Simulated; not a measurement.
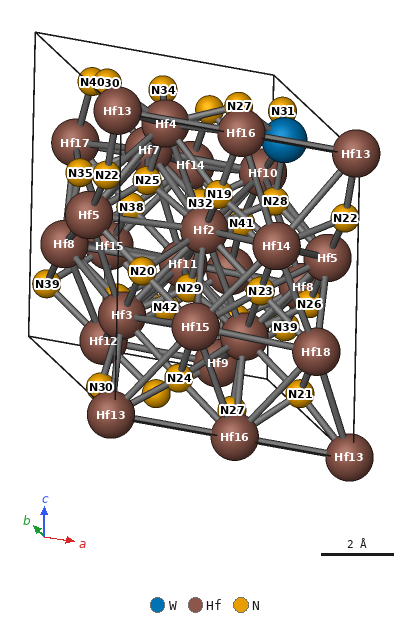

*The input geometry (ball-and-stick view of the cell of the calculation, seen slightly off an axis; atoms are numbered from 1 in the order of the input). An atom can appear more than once, as a periodic image.*

# Single-point calculation, with input and output: Hf17WN24 (part 1 of 2)

- system: Hf17WN24 (defect cell, 42 atoms in the cell)
- method: DFT PBE, scalar-relativistic, plane waves, PAW, spin-polarised

The structure derives from a Materials Project entry. Figures and captions count atoms from 1; the log counts them from 0 in places.

Output
```
Engine: dft, aarch64-unknown-linux-gnu
Pseudopotentials: kind: paw
Pseudopotential: W, paw, valence charge 14, recommended cutoff 420 eV (normal), W.paw
Pseudopotential: Hf, paw, valence charge 26, recommended cutoff 420 eV (normal), Hf.paw
Pseudopotential: N, paw, valence charge 5, recommended cutoff 420 eV (normal), N.paw
Functional definition: PBE
  parameter kappa = 0.804
  parameter beta = 0.06672455060314922
  exchange = pbe_x(kappa = kappa, mu = beta*pi^2/3)
  correlation = pbe_c(beta = beta)
Crystal: 42 atoms, lattice volume = 507.999 Å³
Basis set: ecut = 420 eV, 9963 PW (Γ), exchange–correlation on 96×120×128 points (8 copies of the dense FFT grid, shifted against one another)
Bands: 347, of which v1, the nominal top of the filled ones, is band 288 counted from 1 (287 counted from 0)
Symmetry: 1 space group operations
Space group: P1 (ITA 1), of the structure as read, at distance tolerance 8.0e-5 Å
Magnetic group: BNS 1.1 (UNI 1), of the structure as read, at distance tolerance 8.0e-5 Å
k-points: 8
Non-local potential: W, projectors of the file, l = 0: 3, l = 1: 2, l = 2: 2, l = 3: 1
Non-local potential: Hf, projectors of the file, l = 0: 3, l = 1: 2, l = 2: 2, l = 3: 3
Non-local potential: N, projectors of the file, l = 0: 2, l = 1: 2, l = 2: 1
PAW form: soft (Blöchl's): semilocal exchange-correlation on the pseudo side does not see the compensation charge
PAW one-centre angular grid: W, 590 points (default); XC on 64 Gauss nodes
PAW one-centre angular grid: Hf, 590 points (default); XC on 64 Gauss nodes
PAW one-centre angular grid: N, 110 points (default); XC on 64 Gauss nodes
Initial density: superposition of atomic densities (chi_scale 0.1, normalization cell, long waves kept (reshape's long-wave potential 0.64 eV rms))
Starting moments: Σ|m| = 2 μB on 4 of 42 sites
Initial wavefunctions: pseudopotential atomic-orbital guess
Functional: x = pbe(κ = 0.804, μ = 0.2195149727645171), c = pbe(β = 0.06672455060314922)
SCF iter   1: F=—  HF=-286935.994410 eV  |F-HF|=—  |Δ(HF+E_count)|=         —  Δρ=5.04e-2 (↑5.04e-2 ↓4.46e-2)  dr2=1.46e2  dr2_m=3.13e-1  M=0.175 μB ∫|m|=0.407 μB  β_m=0.30  ethr=3.10e-3  ⟨swp⟩=4.4  Hψ=20133  notcnv=0  defer=143
Mixer restart at iter 1: flushing history
preconditioner: auto → Kerker (q_TF=auto, 2.786 Å⁻¹)  [metal: Δε(μ)=0.004 eV  Ē_g=17.847 eV  σ=0.050 eV  W_gap=0.04  n_scr=184 (ndim 8)  ℏωp=38.3 eV  f_vac=0.000  D(μ)=10.89/eV (n_scr^D=68)]
spin=Collinear: Kerker preconditioning applied to the charge; magnetization (m = ρ↑ − ρ↓) channel mixes plain (no charge-response kernel on spin).
SCF iter   2: F=—  HF=-286928.876147 eV  |F-HF|=—  |Δ(HF+E_count)|=    7.12e0  Δρ=3.51e-2 (↑3.51e-2 ↓3.19e-2)  dr2=8.33e1  dr2_m=2.13e-1  M=0.021 μB ∫|m|=0.227 μB  β_m=0.61  ethr=3.10e-3  ⟨swp⟩=2.0  Hψ=6921  notcnv=0  defer=827
preconditioner: auto → Resta (q_TF=auto, 2.786 Å⁻¹)  ε∞=5.7  [insulator: Δε(μ)=0.048 eV  Ē_g=17.737 eV  σ=0.050 eV  W_gap=0.50  n_scr=184 (ndim 8)  ℏωp=38.3 eV  f_vac=0.000  D(μ)=5.31/eV (n_scr^D=24)  ε∞_Penn≈5.7]
spin=Collinear: Resta preconditioning applied to the charge; magnetization (m = ρ↑ − ρ↓) channel mixes plain (no charge-response kernel on spin).
SCF iter   3: F=—  HF=-286922.482836 eV  |F-HF|=—  |Δ(HF+E_count)|=    6.39e0  Δρ=1.01e-2 (↑1.01e-2 ↓1.00e-2)  dr2=4.40e0  dr2_m=1.28e-3  M=-0.014 μB ∫|m|=0.080 μB  β_m=0.63  ethr=3.10e-3  ⟨swp⟩=5.6  Hψ=15706  notcnv=0  defer=830
SCF iter   4: F=—  HF=-286923.338004 eV  |F-HF|=—  |Δ(HF+E_count)|=   8.55e-1  Δρ=5.67e-3 (↑5.54e-3 ↓5.67e-3)  dr2=8.81e-1  dr2_m=1.08e-3  M=-0.011 μB ∫|m|=0.029 μB  β_m=0.80  ethr=7.65e-4  ⟨swp⟩=4.5  Hψ=11002  notcnv=0  defer=831
SCF iter   5: F=—  HF=-286923.961622 eV  |F-HF|=—  |Δ(HF+E_count)|=   6.24e-1  Δρ=3.41e-3 (↑3.39e-3 ↓3.41e-3)  dr2=2.55e-1  dr2_m=1.02e-5  M=-0.005 μB ∫|m|=0.009 μB  β_m=0.70  ethr=1.53e-4  ⟨swp⟩=5.2  Hψ=12173  notcnv=0  defer=830
SCF iter   6: F=—  HF=-286923.832660 eV  |F-HF|=—  |Δ(HF+E_count)|=   1.29e-1  Δρ=1.37e-3 (↑1.26e-3 ↓1.37e-3)  dr2=3.57e-2  dr2_m=8.15e-5  M=-0.002 μB ∫|m|=0.008 μB  β_m=0.82  ethr=4.43e-5  ⟨swp⟩=4.2  Hψ=11669  notcnv=0  defer=829
SCF iter   7: F=—  HF=-286923.873225 eV  |F-HF|=—  |Δ(HF+E_count)|=   4.06e-2  Δρ=7.04e-4 (↑7.04e-4 ↓7.02e-4)  dr2=1.54e-2  dr2_m=1.11e-6  M=-0.002 μB ∫|m|=0.003 μB  β_m=0.73  ethr=6.19e-6  ⟨swp⟩=2.8  Hψ=10519  notcnv=0  defer=829
SCF iter   8: F=—  HF=-286923.871555 eV  |F-HF|=—  |Δ(HF+E_count)|=   1.67e-3  Δρ=2.44e-4 (↑2.38e-4 ↓2.44e-4)  dr2=1.39e-3  dr2_m=4.05e-7  M=-0.002 μB ∫|m|=0.002 μB  β_m=0.81  ethr=2.67e-6  ⟨swp⟩=2.1  Hψ=9902  notcnv=0  defer=829
SCF iter   9: F=—  HF=-286923.872539 eV  |F-HF|=—  |Δ(HF+E_count)|=   9.84e-4  Δρ=1.31e-4 (↑1.30e-4 ↓1.31e-4)  dr2=4.24e-4  dr2_m=9.43e-8  M=-0.001 μB ∫|m|=0.002 μB  β_m=0.78  ethr=2.41e-7  ⟨swp⟩=2.2  Hψ=9911  notcnv=0  defer=829
SCF iter  10: F=—  HF=-286923.872627 eV  |F-HF|=—  |Δ(HF+E_count)|=   8.85e-5  Δρ=4.81e-5 (↑4.81e-5 ↓4.75e-5)  dr2=5.17e-5  dr2_m=5.25e-8  M=-0.001 μB ∫|m|=0.001 μB  β_m=0.80  ethr=7.37e-8  ⟨swp⟩=2.4  Hψ=9024  notcnv=0  defer=829
SCF iter  11: F=—  HF=-286923.872822 eV  |F-HF|=—  |Δ(HF+E_count)|=   1.95e-4  Δρ=1.96e-5 (↑1.96e-5 ↓1.93e-5)  dr2=1.01e-5  dr2_m=7.13e-9  M=-0.000 μB ∫|m|=0.001 μB  β_m=0.79  ethr=8.98e-9  ⟨swp⟩=2.1  Hψ=9883  notcnv=0  defer=829
SCF iter  12: F=—  HF=-286923.872825 eV  |F-HF|=—  |Δ(HF+E_count)|=   2.71e-6  Δρ=1.20e-5 (↑1.20e-5 ↓1.19e-5)  dr2=2.96e-6  dr2_m=2.18e-9  M=-0.000 μB ∫|m|=0.000 μB  β_m=0.72  ethr=1.75e-9  ⟨swp⟩=2.3  Hψ=9903  notcnv=0  defer=829
SCF iter  13: F=—  HF=-286923.872825 eV  |F-HF|=—  |Δ(HF+E_count)|=   2.40e-7  Δρ=3.23e-6 (↑3.11e-6 ↓3.23e-6)  dr2=2.37e-7  dr2_m=8.11e-10  M=-0.000 μB ∫|m|=0.000 μB  β_m=0.73  ethr=5.13e-10  ⟨swp⟩=2.0  Hψ=9116  notcnv=0  defer=829
SCF iter  14: F=—  HF=-286923.872825 eV  |F-HF|=—  |Δ(HF+E_count)|=   1.69e-7  Δρ=1.43e-6 (↑1.39e-6 ↓1.43e-6)  dr2=4.37e-8  dr2_m=3.21e-10  M=-0.000 μB ∫|m|=0.000 μB  β_m=0.73  ethr=4.12e-11  ⟨swp⟩=2.0  Hψ=10162  notcnv=0  defer=829
SCF iter  15: F=-286923.872825 eV  HF=-286923.872825 eV  |F-HF|=6.98e-9  |Δ(HF+E_count)|=   8.27e-9  Δρ=8.56e-7 (↑8.36e-7 ↓8.56e-7)  dr2=1.41e-8  dr2_m=1.66e-10  M=-0.000 μB ∫|m|=0.000 μB  ethr=7.60e-12  ⟨swp⟩=12.0  Hψ=28713  notcnv=0
SCF 1 converged in 15 iterations: F = -286923.872825 eV  dr2 = 1.41e-8
  greatest PAW one-centre occupation: 1.000 electrons in one spin orbital (limit 2), on the W atom at site 0 (counted from 0), in its partial waves of l = 0
```

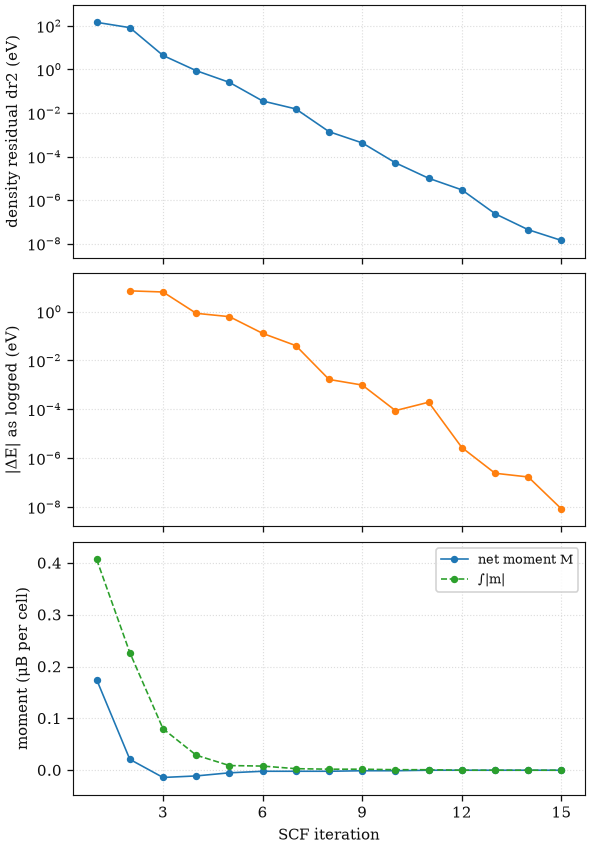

*Convergence of the self-consistent field: density residual dr2, size of the energy change and magnetic moment against the SCF iteration.*

The residual falls at every step. The net moment goes from 0.2 to 0.0 μB per cell, and ∫|m| falls to zero.

```
WARN: the starting moments were not kept: the SCF closed with an absolute magnetisation of 1.4e-4 μB, where they sum to 2 μB in size (4 sites). That is at most 0.1 of that sum. Measured as dr2_m measures the in/out step, that magnetisation stands 5.5e-10 eV from none, at or under the dr2_threshold of 1.0e-7 eV: it is no larger than a step whose dr2_m would equal this threshold. The system may hold no moment; this SCF shows only that its start led to no more than that. To try another start: raise the starting moments (crystal.atoms[].spin, magnetization.per_species, magnetization.initial_magnetization, or on a non-collinear deck that types none of these the spinor_matrix: blocks that start its atoms; where the total moment is fixed, keep their sum and leave initial_magnetization as it is; typed ones take the place of any that the run laid by itself, positive ones on a crystal's lanthanoids without a Hubbard term where scf.initial_density.shell_occupations: [] is typed) or, if the notice of its spin-set hold's release reads "site moments contracting" or "site moments show no strong build", lengthen the hold (scf.mixing.spin_hold: { on: { confirm: 4 } }). Each may lead to a state that holds a moment. A second SCF, from the converged charge density, with the starting moments and any scf.initial_density.shell_occupations laid on it anew, would have followed, and was not run: the deck does not ask for one (magnetization.retry_lost_moments is false, the default). To let it run, set magnetization.retry_lost_moments: true and run the deck again, where that key's refused combinations let it; where memory then withholds it, that run's warning says so.
SCF converged after 15 iterations
Magnetization: -0.0001 μB (287.9999 up, 288.0001 down)
Absolute magnetization: 0.0001 μB (∫|ρ↑−ρ↓|, with the PAW one-centre terms)
Spin contamination: 0.0000 ħ² per cell (⟨S²⟩ above its minimum at these occupations)
Per-site moments (μB) at R_I (Å): [(-7.1016172035339075e-6, 0.7619872404096344), (-5.124834325401201e-7, 0.8457492011385472), (-7.784426410269267e-7, 0.8476304841631677), (-1.2695825714273083e-6, 0.8378127997762501), (-2.415764313038179e-7, 0.8557449679745893), (-6.980988976955664e-7, 0.8480227539755272), (-1.8567523725644472e-7, 0.8429791333926966), (-3.042164433738177e-7, 0.8654993440087432), (-1.7016168176282296e-6, 0.8489440472036912), (-4.3224703551932735e-7, 0.8362563592118472), (2.0347453016683815e-8, 0.8633189657585842), (-1.476274549033001e-7, 0.8686609722819985), (-7.400148564903323e-6, 0.9187527162966719), (-1.6003113539099283e-6, 0.9143103312752975), (-4.1817935845347164e-7, 0.877709556934963), (-6.763490116250767e-6, 0.9176345595871959), (-8.516556513680914e-7, 0.8993801680324419), (-1.1317921941811443e-6, 0.8563273919072208), (-8.429864925869999e-7, 0.902259613104015), (4.603825897380617e-7, 0.9112357259929281), (3.641301979846791e-7, 0.8563273919072208), (-7.160528942295547e-7, 0.8993801680324419), (-3.5954691994235995e-7, 0.9316105031508861), (-4.161200069292502e-7, 0.9354461766054042), (-4.210797122200829e-7, 0.8378127997762501), (-9.212418123618062e-7, 0.8570452518654572), (1.1562638381743862e-6, 0.7738053647165045), (3.4716776916550543e-7, 0.7710434923477282), (-1.9024778471435816e-7, 0.8457492011385472), (1.1579104448351814e-6, 0.7685723861260405), (9.422717210234965e-7, 0.7619872404096344), (1.1309074235731786e-7, 0.8362563592118472), (-5.51977870379938e-7, 0.8654993440087432), (-1.6081762310864522e-7, 0.8696838622049445), (-5.599485164918335e-7, 0.8389536792539841), (-3.5951770073488504e-7, 0.8489440472036912), (2.3606704283579163e-6, 0.9560899927375804), (-9.973149079178342e-7, 0.877709556934963), (9.71355923940592e-7, 0.9217665547249736), (-1.5218538187962478e-6, 0.9116529876024931), (-5.004470498505257e-7, 0.9103449039074867), (3.1438646270446997e-7, 0.9025255669050077)]
Free energy (F): -286923.872825 eV
Harris-Foulkes:  -286923.872825 eV  (|F-HF|=6.98e-9)
Internal energy: -286923.865480 eV  (E = F + TS)
E sigma→0 (E₀):  -286923.869153 eV
Entropy (-TS):   -0.007345 eV (-0.175 meV/atom)
Fermi energy:    19.534832 eV
--- Per-component energies (eV) ---
  E_band       = 1163.163801
  E_kinetic    = 10766.014756
  E_local      = -93010.831295  (includes V_loc(G=0)·N_el)
  E_nonlocal   = -20042.079860
  E_hartree    = 43217.782166
  E_xc         = -6818.405609
  E_vxc        = -6609.750459  (∫ρ·V_xc dr)
  E_paw        = -129379.622570  (= ΣΔE_a)
  E_vpaw       = 23624.246866  (= ΣTr[D̂ρ^β])
  E_aug_tail   = 0.002249  (compensation charges beyond the density's cutoff)
  E_ewald      = -91656.725317
  E_smearing   = -0.007345  (= −TS)
  E_closure    = 0.000000  (closes the sum)
  Σ components = -286923.872825   (vs F -286923.872825, Δ=0.00e0)
--- Forces (eV/Å), atoms counted from 1 ---
  atom   1  W     -0.05346159    -0.04365798     0.06984274
  atom   2  Hf     0.02122450     0.01149613     0.00215706
  atom   3  Hf     0.00346512     0.00161370     0.01797101
  atom   4  Hf    -0.02997319    -0.05632186    -0.01997696
  atom   5  Hf    -0.03286513     0.00061164     0.00874827
  atom   6  Hf    -0.02246790     0.03749454    -0.00360188
  atom   7  Hf    -0.01309864    -0.00384704    -0.00742296
  atom   8  Hf    -0.00966481     0.01467160     0.01831986
  atom   9  Hf     0.03967471     0.00096357    -0.07348979
  atom  10  Hf    -0.01690285    -0.03061080     0.00044909
  atom  11  Hf    -0.00502781     0.02844856    -0.00841238
  atom  12  Hf     0.00117358     0.01223385     0.00203782
  atom  13  Hf     0.00052258    -0.00057560    -0.00328035
  atom  14  Hf     0.03362019     0.03913633    -0.00514063
  atom  15  Hf     0.00828401    -0.05686508    -0.05874712
  atom  16  Hf     0.01835538     0.03470648    -0.01435889
  atom  17  Hf    -0.03443430    -0.02843088    -0.03387166
  atom  18  Hf     0.01112882    -0.08828257    -0.08234894
  atom  19  N      0.02104605     0.03674392     0.01724509
  atom  20  N     -0.00103365     0.01846582     0.01868239
  atom  21  N      0.01517391    -0.06763637    -0.01276443
  atom  22  N     -0.01463506     0.00632145     0.00272348
  atom  23  N      0.00457756     0.00765178     0.01882048
  atom  24  N     -0.03786577     0.00248346     0.03985501
  atom  25  N     -0.02028012    -0.01279422     0.01933922
  atom  26  N      0.01615887    -0.00272249     0.00295910
  atom  27  N      0.00021100    -0.02045832    -0.05056513
  atom  28  N     -0.03835196     0.02403671     0.00567862
  atom  29  N     -0.01400914    -0.00841488    -0.00265146
  atom  30  N     -0.00605912    -0.01493956     0.07136674
  atom  31  N      0.07947121     0.10781435     0.04001750
  atom  32  N      0.00745882    -0.02196327    -0.00993874
  atom  33  N      0.00583418     0.01331968    -0.00598660
  atom  34  N     -0.01324337    -0.01379793     0.00664193
  atom  35  N      0.00056602     0.00723690     0.00406727
  atom  36  N      0.00275647    -0.02088673     0.00612312
  atom  37  N      0.01267370    -0.00026735     0.03061147
  atom  38  N      0.00715568    -0.02080472     0.00189964
  atom  39  N      0.00951259     0.03797874     0.02136629
  atom  40  N      0.04201905     0.01673134    -0.04452888
  atom  41  N      0.00831932     0.00033882    -0.02034314
  atom  42  N     -0.00699517     0.05277334     0.03043308
  max |Σ_I F_I| component: 7.37e-5 eV/Å
--- Band table (eV; the first three rows and the last of 16) ---
  k-point 0 ↑: bands = ["-56.4535", "-43.5286", "-43.5108", "-43.3831", "-43.2262", "-43.2058", "-43.1945", "-43.1929", "-43.1725", "-43.1385", ... 137 levels left out ..., "6.9463", "6.9510", "6.9531", "6.9576", "6.9590", "6.9609", "6.9631", "6.9697", "6.9814", "6.9862", "6.9961", "7.0145", "7.0281", "7.0304", "7.0353", "7.0400", "7.0455", "7.0471", "7.0619", "7.0643", "7.0665", "7.0699", "7.0719", "7.0729", "7.0763", "7.0800", "7.0811", "7.0845", "7.0861",
      "7.0892", "7.0898", "7.0939", "7.0959", "7.0960", "7.0989", "7.1027", "7.1068", "7.1088", "7.1124", "7.1170", "7.1186", "7.1220", "7.1222", "7.1250", "7.1278", "7.1301", "7.1332", "7.1380", "7.1396", "7.1427", "7.1547", "7.1600", "7.1638", "7.1685", "7.1693", "7.1762", "7.1777", "7.1825", "7.1879", "7.1971", "7.2064", "7.2118", "7.2168", "7.2228", "7.2542", "7.2601", "7.2759", "7.4153", "12.1542",
      "12.2704", "12.3062", "12.3943", "12.4597", "12.6257", "12.6682", "12.8862", "13.0206", "13.0786", "13.1312", "13.3157", "13.4881", "13.6212", "13.6458", "13.8021", "13.8386", "13.8676", "13.8896", "13.9632", "14.0460", "14.1131", "14.1803", "14.2433", "14.3274", "14.3474", "14.3766", "14.4966", "14.5452", "14.5719", "14.5953", "14.7088", "14.8282", "14.8698", "14.9681", "15.0211", "15.0441", "15.1024", "15.2057", "15.2391", "15.2922",
      "15.3708", "15.4182", "15.4812", "15.6337", "15.6740", "15.7375", "15.8636", "15.8861", "15.9329", "15.9863", "16.0640", "16.1498", "16.1979", "16.2471", "16.3930", "16.4561", "16.5914", "16.6193", "16.7067", "16.8134", "16.8427", "16.8968", "17.0913", "17.2007", "17.2248", "17.3228", "17.3548", "17.3842", "17.5433", "17.6451", "18.1226", "18.9163", "19.6709", "19.7942", "19.8388", "20.1377", "20.1757", "20.4489", "20.5957", "20.6442",
      "20.8522", "21.0160", "21.1273", "21.2599", "21.3854", "21.4765", "21.5420", "21.6825", "21.7970", "21.8735", "21.9299", "22.0157", "22.1032", "22.1557", "22.2667", "22.3042", "22.4243", "22.4813", "22.5259", "22.6922", "22.7427", "22.7538", "22.8898", "22.9284", "22.9492", "23.0116", "23.0655", "23.1251", "23.1864", "23.2902", "23.3230", "23.3695", "23.4342", "23.4577", "23.4991", "23.5763", "23.6380", "23.7259", "23.8000", "23.8266",
      "23.8542", "23.9085", "23.9527", "24.0708", "24.1767", "24.2173", "24.2408", "24.3217", "24.3961", "24.6107", "24.6436"]
```

Timing: a run of the calculation behind this (42 atoms in its input) took 5.2 min of wall time on 4 threads of AMD EPYC 7R43 (Zen 3), with a peak memory of 4.6 GiB. Command: `dft run input.yaml --threads 4 --pin off --max-ram 10240MiB --backend cpu --events-out ev --progress --plain --runs-dir out`. The host was shared with other jobs. The program was a development build.
